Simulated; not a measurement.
# TaHBr2: a trial structure relaxed, part 3 of 4

The task: take a trial cell of TaHBr2 to zero force and stress.

DFT PBE, scalar-relativistic, plane waves, PAW. Earlier steps stand in the parts before.

### Step 5. Final relaxation

The end of the coarse run is made exact in the group found at a tolerance of 0.06 Å and reduced to its primitive cell. The moments had died out, so spin is switched off.

input.yaml

```yaml
crystal:
  lattice:
    - [3.3007971025, 0.0, 0.0]
    - [-1.6503985513, 2.8585741435, 0.0]
    - [0.0, 0.0, 8.518992626]
  atoms:
    - { symbol: Ta, position: [0.6666666667, 0.3333333333, 0.9225792836] }
    - { symbol: H, position: [0.0, 0.0, 0.5623108763] }
    - { symbol: Br, position: [0.0, 0.0, 0.1362317432] }
    - { symbol: Br, position: [0.6666666667, 0.3333333333, 0.6268780969] }
basis:
  ecutwfc: 420
kpoints:
  mp_grid: { grid: [12, 12, 4] }
hamiltonian:
  xc: pbe
scf:
  occupations: { method: gaussian, width: 0.02 }
output:
  forces: true
  stress: true
  eigenvalues: true
relax:
  adjacent_minimum: "off"
  f_tol: 0.01
  max_steps: 80
  cell: { stress_tol: 0.05 }
```

Run with:

```sh
> dft run input.yaml --threads 1 --pin off --max-ram 2560MiB --backend cpu --events-out ev --progress --plain --runs-dir out
```

The program printed:

```text
Warning: RAYON_NUM_THREADS=1 ignored (pool sized by the plan → 1); use --threads N
Engine: dft, aarch64-unknown-linux-gnu
Pseudopotentials: kind: paw
Pseudopotential: Ta, paw, valence charge 13, recommended cutoff 420 eV (normal), Ta.paw
Pseudopotential: H, paw, valence charge 1, recommended cutoff 420 eV (normal), H.paw
Pseudopotential: Br, paw, valence charge 7, recommended cutoff 420 eV (normal), Br.paw
Functional definition: PBE
  parameter kappa = 0.804
  parameter beta = 0.06672455060314922
  exchange = pbe_x(kappa = kappa, mu = beta*pi^2/3)
  correlation = pbe_c(beta = beta)
Crystal: 4 atoms, lattice volume = 80.382 Å³
Basis set: ecut = 420 eV, 1589 PW (Γ), exchange–correlation on 48×48×120 points (8 copies of the dense FFT grid, shifted against one another)
Bands: 18, of which v1, the nominal top of the filled ones, is band 14 counted from 1 (13 counted from 0)
Symmetry: 6 space group operations
Space group: P3m1 (ITA 156), of the structure as read, at distance tolerance 4.3e-5 Å
k-points: 69 of 576 (time reversal used)
Non-local potential: Ta, projectors of the file, l = 0: 3, l = 1: 2, l = 2: 2, l = 3: 1
Non-local potential: H, projectors of the file, l = 0: 2, l = 1: 1
Non-local potential: Br, projectors of the file, l = 0: 2, l = 1: 2, l = 2: 2
PAW form: soft (Blöchl's): semilocal exchange-correlation on the pseudo side does not see the compensation charge
PAW one-centre angular grid: Ta, 590 points (default); XC on 64 Gauss nodes
PAW one-centre angular grid: H, 110 points (default); XC on 64 Gauss nodes
PAW one-centre angular grid: Br, 110 points (default); XC on 64 Gauss nodes
Initial density: superposition of atomic densities (neutral atoms: chi_scale 0, normalization atom), corrected by the library's trained network
Initial wavefunctions: pseudopotential atomic-orbital guess
Functional: x = pbe(κ = 0.804, μ = 0.2195149727645171), c = pbe(β = 0.06672455060314922)
SCF iter   1: F=—  HF=-15513.666660 eV  |F-HF|=—  |Δ(HF+E_count)|=         —  Δρ=9.14e-3  dr2=2.52e-1  ethr=1.77e-3  ⟨swp⟩=6.8  Hψ=7216  notcnv=0
preconditioner: auto → none  [insulator: Δε(μ)=0.201 eV  Ē_g=9.040 eV  σ=0.020 eV  W_gap=1.00  n_scr=12 (ndim 8)  ℏωp=18.5 eV  f_vac=0.101  D(μ)=0.00/eV (n_scr^D=0)  ε∞_Penn≈5.2]
SCF iter   2: F=—  HF=-15513.967767 eV  |F-HF|=—  |Δ(HF+E_count)|=   3.01e-1  Δρ=2.88e-2  dr2=4.27e0  ethr=8.99e-4  ⟨swp⟩=3.0  Hψ=2708  notcnv=0  recentre
SCF iter   3: F=—  HF=-15513.644001 eV  |F-HF|=—  |Δ(HF+E_count)|=   3.24e-1  Δρ=5.83e-3  dr2=8.05e-2  ethr=8.99e-4  ⟨swp⟩=3.1  Hψ=2597  notcnv=0
SCF iter   4: F=—  HF=-15513.638359 eV  |F-HF|=—  |Δ(HF+E_count)|=   5.64e-3  Δρ=2.45e-3  dr2=1.58e-2  ethr=2.87e-4  ⟨swp⟩=2.0  Hψ=1744  notcnv=0
SCF iter   5: F=—  HF=-15513.637319 eV  |F-HF|=—  |Δ(HF+E_count)|=   1.04e-3  Δρ=1.02e-3  dr2=1.93e-3  ethr=5.64e-5  ⟨swp⟩=1.8  Hψ=1452  notcnv=0
SCF iter   6: F=—  HF=-15513.637396 eV  |F-HF|=—  |Δ(HF+E_count)|=   7.69e-5  Δρ=5.43e-4  dr2=8.45e-4  ethr=6.89e-6  ⟨swp⟩=2.0  Hψ=1470  notcnv=0
SCF iter   7: F=—  HF=-15513.637371 eV  |F-HF|=—  |Δ(HF+E_count)|=   2.48e-5  Δρ=1.40e-4  dr2=1.66e-5  ethr=3.02e-6  ⟨swp⟩=1.2  Hψ=1405  notcnv=0
SCF iter   8: F=—  HF=-15513.637383 eV  |F-HF|=—  |Δ(HF+E_count)|=   1.18e-5  Δρ=7.23e-5  dr2=9.99e-6  ethr=5.94e-8  ⟨swp⟩=2.0  Hψ=1811  notcnv=0
SCF iter   9: F=—  HF=-15513.637383 eV  |F-HF|=—  |Δ(HF+E_count)|=   3.03e-7  Δρ=3.42e-5  dr2=1.80e-6  ethr=3.57e-8  ⟨swp⟩=1.0  Hψ=1242  notcnv=0
SCF iter  10: F=—  HF=-15513.637383 eV  |F-HF|=—  |Δ(HF+E_count)|=   8.99e-8  Δρ=1.00e-5  dr2=1.11e-7  ethr=6.44e-9  ⟨swp⟩=1.2  Hψ=1294  notcnv=0
SCF iter  11: F=-15513.637383 eV  HF=-15513.637383 eV  |F-HF|=3.37e-10  |Δ(HF+E_count)|=   2.10e-8  Δρ=1.84e-6  dr2=2.14e-9  ethr=3.57e-10  ⟨swp⟩=5.0  Hψ=4607  notcnv=0
SCF 1 converged in 11 iterations: F = -15513.637383 eV  dr2 = 2.14e-9
relax step   1: F+E_penalty+E_count = -15513.63738327 eV  Δ(F+E_penalty+E_count) = +0.000e0 eV  max|allowed force component| = 2.707e-2 eV/Å  Δτ_max = 0.0000 Å  P = +0.179 GPa  Ω = 80.382 Å³  (11 SCF iters, dr2 threshold 1.00e-7 eV, accepted)
Crystal: 4 atoms, lattice volume = 80.991 Å³
Initial density: handed on by an earlier stage of this run
Initial wavefunctions: those handed on with the density
iter 1 solved again at ethr=1.36e-4 eV; its pass at ethr=3.10e-3 eV (dr2=3.82e-2 eV) is discarded
SCF iter   1: F=—  HF=-15513.641409 eV  |F-HF|=—  |Δ(HF+E_count)|=         —  Δρ=2.51e-3  dr2=3.83e-2  ethr=1.36e-4  ⟨swp⟩=1.7  Hψ=6368  notcnv=0
preconditioner: auto → none  [insulator: Δε(μ)=0.127 eV  Ē_g=9.145 eV  σ=0.020 eV  W_gap=1.00  n_scr=12 (ndim 8)  ℏωp=18.5 eV  f_vac=0.108  D(μ)=0.00/eV (n_scr^D=0)  ε∞_Penn≈5.1]
SCF iter   2: F=—  HF=-15513.697616 eV  |F-HF|=—  |Δ(HF+E_count)|=   5.62e-2  Δρ=9.45e-3  dr2=4.74e-1  ethr=1.36e-4  ⟨swp⟩=3.2  Hψ=2322  notcnv=0  recentre
SCF iter   3: F=—  HF=-15513.637615 eV  |F-HF|=—  |Δ(HF+E_count)|=   6.00e-2  Δρ=6.63e-4  dr2=1.24e-3  ethr=1.36e-4  ⟨swp⟩=3.0  Hψ=2545  notcnv=0
SCF iter   4: F=—  HF=-15513.638038 eV  |F-HF|=—  |Δ(HF+E_count)|=   4.23e-4  Δρ=1.19e-3  dr2=5.92e-3  ethr=4.43e-6  ⟨swp⟩=2.0  Hψ=1752  notcnv=0
SCF iter   5: F=—  HF=-15513.637600 eV  |F-HF|=—  |Δ(HF+E_count)|=   4.37e-4  Δρ=5.32e-4  dr2=1.18e-3  ethr=4.43e-6  ⟨swp⟩=1.2  Hψ=1258  notcnv=0
SCF iter   6: F=—  HF=-15513.637527 eV  |F-HF|=—  |Δ(HF+E_count)|=   7.32e-5  Δρ=1.83e-4  dr2=1.48e-4  ethr=4.22e-6  ⟨swp⟩=1.0  Hψ=1242  notcnv=0
SCF iter   7: F=—  HF=-15513.637518 eV  |F-HF|=—  |Δ(HF+E_count)|=   9.04e-6  Δρ=4.11e-5  dr2=6.99e-6  ethr=5.29e-7  ⟨swp⟩=1.2  Hψ=1253  notcnv=0
SCF iter   8: F=—  HF=-15513.637521 eV  |F-HF|=—  |Δ(HF+E_count)|=   2.75e-6  Δρ=9.49e-6  dr2=2.63e-7  ethr=2.49e-8  ⟨swp⟩=1.5  Hψ=1363  notcnv=0
SCF iter   9: F=-15513.637521 eV  HF=-15513.637521 eV  |F-HF|=1.50e-8  |Δ(HF+E_count)|=   1.21e-8  Δρ=3.07e-6  dr2=1.84e-8  ethr=3.65e-10  ⟨swp⟩=5.3  Hψ=4682  notcnv=0
SCF 2 converged in 9 iterations: F = -15513.637521 eV  dr2 = 1.84e-8
relax step   2: F+E_penalty+E_count = -15513.63752054 eV  Δ(F+E_penalty+E_count) = -1.373e-4 eV  max|allowed force component| = 2.660e-2 eV/Å  Δτ_max = 0.0093 Å  P = -0.134 GPa  Ω = 80.991 Å³  energy of the carried Pulay correction = -1.639e-4 eV  (9 SCF iters, dr2 threshold 1.02e-7 eV, accepted)
Crystal: 4 atoms, lattice volume = 80.944 Å³
iter 1 solved again at ethr=1.38e-6 eV; its pass at ethr=3.10e-3 eV (dr2=3.87e-4 eV) is discarded
SCF iter   1: F=—  HF=-15513.637759 eV  |F-HF|=—  |Δ(HF+E_count)|=         —  Δρ=3.80e-4  dr2=3.93e-4  ethr=1.38e-6  ⟨swp⟩=2.3  Hψ=7464  notcnv=0
preconditioner: auto → LDOS  [insulator: Δε(μ)=0.047 eV  Ē_g=9.126 eV  σ=0.020 eV  W_gap=0.90  n_scr=12 (ndim 8)  ℏωp=18.5 eV  f_vac=0.110  D(μ)=0.39/eV (n_scr^D=2)  ε∞_Penn≈5.1  β→1.0]
SCF iter   2: F=—  HF=-15513.638008 eV  |F-HF|=—  |Δ(HF+E_count)|=   2.49e-4  Δρ=9.08e-4  dr2=4.52e-3  ethr=1.38e-6  ⟨swp⟩=2.0  Hψ=1893  notcnv=0  recentre
SCF iter   3: F=—  HF=-15513.637721 eV  |F-HF|=—  |Δ(HF+E_count)|=   2.87e-4  Δρ=2.08e-4  dr2=1.36e-4  ethr=1.38e-6  ⟨swp⟩=2.0  Hψ=1794  notcnv=0
SCF iter   4: F=—  HF=-15513.637709 eV  |F-HF|=—  |Δ(HF+E_count)|=   1.23e-5  Δρ=2.78e-5  dr2=3.30e-7  ethr=4.86e-7  ⟨swp⟩=1.2  Hψ=1297  notcnv=0
SCF iter   5: F=—  HF=-15513.637709 eV  |F-HF|=—  |Δ(HF+E_count)|=   1.09e-7  Δρ=6.19e-6  dr2=7.31e-8  ethr=2.91e-10  ⟨swp⟩=7.5  Hψ=6870  notcnv=0
SCF iter   6: F=-15513.637709 eV  HF=-15513.637709 eV  |F-HF|=5.85e-9  |Δ(HF+E_count)|=   6.12e-9  Δρ=2.23e-6  dr2=9.12e-9  ethr=2.61e-10  ⟨swp⟩=3.2  Hψ=4862  notcnv=0
SCF 3 converged in 6 iterations: F = -15513.637709 eV  dr2 = 9.12e-9
relax step   3: F+E_penalty+E_count = -15513.63770885 eV  Δ(F+E_penalty+E_count) = -1.883e-4 eV  max|allowed force component| = 1.315e-2 eV/Å  Δτ_max = 0.0066 Å  P = +0.027 GPa  Ω = 80.944 Å³  energy of the carried Pulay correction = -1.511e-4 eV  (6 SCF iters, dr2 threshold 8.14e-8 eV, accepted)
[... 14 lines left out ...]
relax step   4: F+E_penalty+E_count = -15513.63780242 eV  Δ(F+E_penalty+E_count) = -9.357e-5 eV  max|allowed force component| = 1.071e-2 eV/Å  Δτ_max = 0.0118 Å  P = +0.000 GPa  Ω = 81.277 Å³  energy of the carried Pulay correction = -2.403e-4 eV  (9 SCF iters, dr2 threshold 1.08e-8 eV, accepted)
[... 15 lines left out ...]
relax step   5: F+E_penalty+E_count = -15513.63779028 eV  Δ(F+E_penalty+E_count) = +1.213e-5 eV  max|allowed force component| = 1.195e-2 eV/Å  Δτ_max = 0.0243 Å  P = -0.004 GPa  Ω = 81.987 Å³  energy of the carried Pulay correction = -4.290e-4 eV  (10 SCF iters, dr2 threshold 7.16e-9 eV, accepted)
[... 15 lines left out ...]
relax step   6: F+E_penalty+E_count = -15513.63773850 eV  Δ(F+E_penalty+E_count) = +5.178e-5 eV  max|allowed force component| = 2.537e-3 eV/Å  Δτ_max = 0.0100 Å  P = -0.001 GPa  Ω = 82.284 Å³  energy of the carried Pulay correction = -5.074e-4 eV  (10 SCF iters, dr2 threshold 8.93e-9 eV, accepted)
Initial wavefunctions: pseudopotential atomic-orbital guess (no wavefunctions were taken with the density)
iter 1 solved again at ethr=1.29e-5 eV; its pass at ethr=3.10e-3 eV (dr2=3.62e-3 eV) is discarded
SCF iter   1: F=—  HF=-15513.637692 eV  |F-HF|=—  |Δ(HF+E_count)|=         —  Δρ=1.43e-4  dr2=8.05e-7  ethr=1.29e-5  ⟨swp⟩=2.1  Hψ=9721  notcnv=0
eigensolver tolerance schedule: the retry pair's looser diagonalisation over-reported the residual by 4501.92 of it (diagonalisation noise at an unbounded share of the residual, at the tolerance the schedule requests for it); recorded, not acted on — ethr = c·dr2/N_el stays at c = 1.0e-1
preconditioner: auto → LDOS  [insulator: Δε(μ)=0.049 eV  Ē_g=9.127 eV  σ=0.020 eV  W_gap=0.92  n_scr=12 (ndim 8)  ℏωp=18.3 eV  f_vac=0.125  D(μ)=0.33/eV (n_scr^D=2)  ε∞_Penn≈5.0  β→1.0]
SCF iter   2: F=—  HF=-15513.638300 eV  |F-HF|=—  |Δ(HF+E_count)|=   6.08e-4  Δρ=2.48e-5  dr2=1.80e-6  ethr=2.87e-9  ⟨swp⟩=4.2  Hψ=3551  notcnv=0
SCF iter   3: F=—  HF=-15513.638300 eV  |F-HF|=—  |Δ(HF+E_count)|=   7.84e-9  Δρ=2.34e-5  dr2=2.59e-6  ethr=2.87e-9  ⟨swp⟩=2.1  Hψ=1704  notcnv=0
SCF iter   4: F=—  HF=-15513.638300 eV  |F-HF|=—  |Δ(HF+E_count)|=   1.71e-7  Δρ=4.40e-6  dr2=5.16e-8  ethr=2.87e-9  ⟨swp⟩=1.4  Hψ=1294  notcnv=0
SCF iter   5: F=—  HF=-15513.638300 eV  |F-HF|=—  |Δ(HF+E_count)|=   1.10e-8  Δρ=1.71e-6  dr2=1.38e-8  ethr=1.84e-10  ⟨swp⟩=2.4  Hψ=1700  notcnv=0
SCF iter   6: F=—  HF=-15513.638300 eV  |F-HF|=—  |Δ(HF+E_count)|=   1.15e-9  Δρ=5.36e-7  dr2=3.37e-10  ethr=4.94e-11  ⟨swp⟩=2.0  Hψ=1684  notcnv=0
SCF iter   7: F=-15513.638300 eV  HF=-15513.638300 eV  |F-HF|=7.28e-12  |Δ(HF+E_count)|=  1.60e-10  Δρ=1.30e-7  dr2=7.29e-12  ethr=1.00e-12  ⟨swp⟩=4.1  Hψ=5615  notcnv=0
SCF 7 converged in 7 iterations: F = -15513.638300 eV  dr2 = 7.29e-12
relax step   7: F+E_penalty+E_count = -15513.63829962 eV  Δ(F+E_penalty+E_count) = -5.611e-4 eV  max|allowed force component| = 2.424e-3 eV/Å  Δτ_max = 0.0000 Å  P = +0.003 GPa  Ω = 82.284 Å³  stress off target by 1.13e-2 GPa  SCF on the basis re-selected at this cell (its energy is not comparable with the rows above)  (7 SCF iters)
basis re-selected at this cell: Δ(F+E_penalty+E_count) = -5.611e-4 eV, ΔP = +0.004 GPa vs the last step (what re-selecting the basis moved, of the pressure what is left beyond the Pulay correction that the steps carried, after the strain that the cell walked since its last selection, with what the two solves' SCF thresholds leave and, on support functions, any second-order correction that the steps lacked; it is no measure of the basis error at this ecutwfc). This SCF's stress stands 1.13e-2 GPa from its target on what of the cell is left free (relax.cell.stress_tol is 5.00e-2 GPa) and its largest allowed force component is 2.42e-3 eV/Å (relax.f_tol is 1.00e-2 eV/Å): within both
SCF converged after 7 iterations
Free energy (F): -15513.638300 eV
Harris-Foulkes:  -15513.638300 eV  (|F-HF|=7.28e-12)
Internal energy: -15513.638232 eV  (E = F + TS)
E sigma→0 (E₀):  -15513.638266 eV
Entropy (-TS):   -0.000067 eV (-0.017 meV/atom)
Fermi energy:    8.936844 eV
--- Per-component energies (eV) ---
  E_band       = -250.988673
  E_kinetic    = 644.335061
  E_local      = -2227.709479  (includes V_loc(G=0)·N_el)
  E_nonlocal   = 155.906988
  E_hartree    = 866.842262
  E_xc         = -754.499110
  E_vxc        = -420.622097  (∫ρ·V_xc dr)
  E_paw        = -12890.368778  (= ΣΔE_a)
  E_vpaw       = -136.582864  (= ΣTr[D̂ρ^β])
  E_aug_tail   = -0.000788  (compensation charges beyond the density's cutoff)
  E_ewald      = -1308.144389
  E_smearing   = -0.000067  (= −TS)
  E_closure    = -0.000000  (closes the sum)
  Σ components = -15513.638300   (vs F -15513.638300, Δ=0.00e0)
--- Forces (eV/Å), atoms counted from 1 ---
  atom   1  Ta     0.00000000     0.00000000     0.00242548
  atom   2  H      0.00000000     0.00000000    -0.00104916
  atom   3  Br    -0.00000000     0.00000000    -0.00173592
  atom   4  Br     0.00000000     0.00000000     0.00036490
  max |Σ_I F_I| component: 5.30e-6 eV/Å
--- Stress (GPa, compression-positive) ---
       -0.001815      -0.000000      -0.000000
       -0.000000      -0.001815       0.000000
       -0.000000       0.000000       0.011268
  P = ⅓ Tr σ = 0.0025 GPa (0.025 kbar)
--- Band table (eV; the first three rows and the last of 69) ---
  k-point 0: bands = ["-60.0110", "-26.8092", "-26.2220", "-26.2220", "-9.7186", "-9.4306", "0.7850", "2.0977", "4.9722", "4.9722", "6.0075", "6.0075", "6.1106", "8.5023", "9.1527", "9.1527", "10.3621", "10.5748"]
  k-point 1: bands = ["-60.0110", "-26.8092", "-26.2220", "-26.2220", "-9.7086", "-9.4418", "0.8839", "1.9560", "4.9716", "4.9716", "6.0085", "6.0085", "6.1547", "8.4676", "9.1535", "9.1535", "10.5728", "10.5728"]
  k-point 2: bands = ["-60.0110", "-26.8092", "-26.2220", "-26.2220", "-9.6978", "-9.4540", "1.0147", "1.7838", "4.9709", "4.9709", "6.0096", "6.0096", "6.1972", "8.4351", "9.1542", "9.1542", "10.5708", "10.5708"]
  k-point 68: bands = ["-59.9953", "-26.7526", "-26.4287", "-26.4133", "-8.4162", "-8.0046", "0.2401", "1.5371", "1.5372", "2.4787", "2.8720", "3.6551", "7.6761", "8.0643", "9.3553", "10.8654", "11.0914", "12.0793"]
--- Relaxed structure (6 steps of the walk, 6 accepted, 1 SCFs on fresh bases) ---
  F+E_penalty+E_count = -15513.63829962 eV   max|allowed force component| = 2.424e-3 eV/Å   (the final SCF, on the basis selected at the relaxed cell)
  cell:  # Å, volume = 82.2843 Å³
    - [3.30452859440789, 2.8900092059718682e-11, 8.032544574146791e-18]
    - [-1.6522642972289732, 2.861805710274866, -4.068057140060828e-18]
    - [2.0731110053200863e-17, -1.5432686300023092e-19, 8.700964201160701]
  atoms:
    - { symbol: Ta, position: [0.6666666666666665, 0.33333333333333326, 0.9204352722587763] }
    - { symbol: H, position: [-2.651616633998019e-17, -1.2513422868571178e-29, 0.5666363641786026] }
    - { symbol: Br, position: [-2.964515270641796e-17, 1.9092015877241868e-29, 0.12963719613432986] }
    - { symbol: Br, position: [0.6666666666666665, 0.33333333333333326, 0.6312911674282906] }
```

Wall time 80 s (1 thread of Arm Neoverse V1, shared host); peak memory 0.42 GiB.

Step by step:

```csv
step,E - E(step 1) (eV/cell),largest force component (eV/Å),pressure (GPa),volume (Å³)
1,0.0000,0.0271,0.18,80.38
2,-0.0001,0.0266,-0.13,80.99
3,-0.0003,0.0132,0.03,80.94
4,-0.0004,0.0107,0.00,81.28
5,-0.0004,0.0120,0.00,81.99
6,-0.0004,0.0025,0.00,82.28
7,-0.0009,0.0024,0.00,82.28
```

Step 1 is the start. Step 7 repeats the geometry before it on a plane-wave basis chosen anew for that cell, so its energy need not be comparable with the rows above.

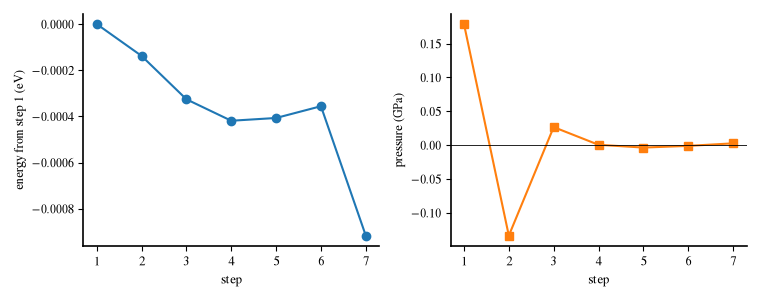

Energy and pressure along the relaxation.

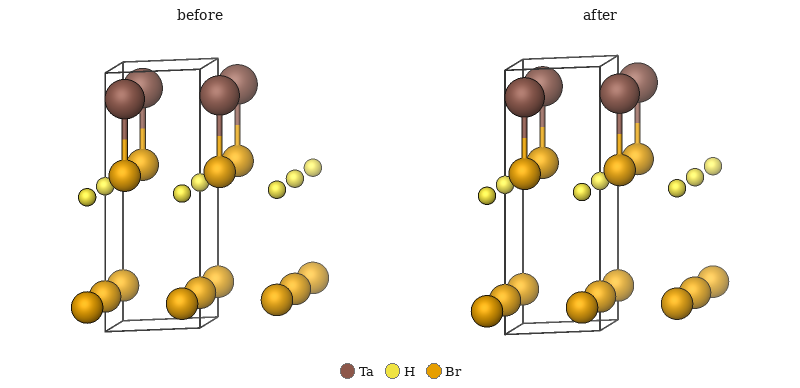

Before and after, at one scale.

|  | before | after | change |
| --- | --- | --- | --- |
| a (Å) | 3.301 | 3.305 | +0.1 % |
| b (Å) | 3.301 | 3.305 | +0.1 % |
| c (Å) | 8.519 | 8.701 | +2.1 % |
| volume (Å³/atom) | 20.10 | 20.57 | +2.4 % |
| shortest distance (Å) | 1.984 | 1.989 | +0.3 % |
| space group (0.01 Å) | P3m1 | P3m1 | same |

Forces and stress were held to the start's 6 operations: a distortion of lower symmetry was not tested.

[end of part 3 of 4]
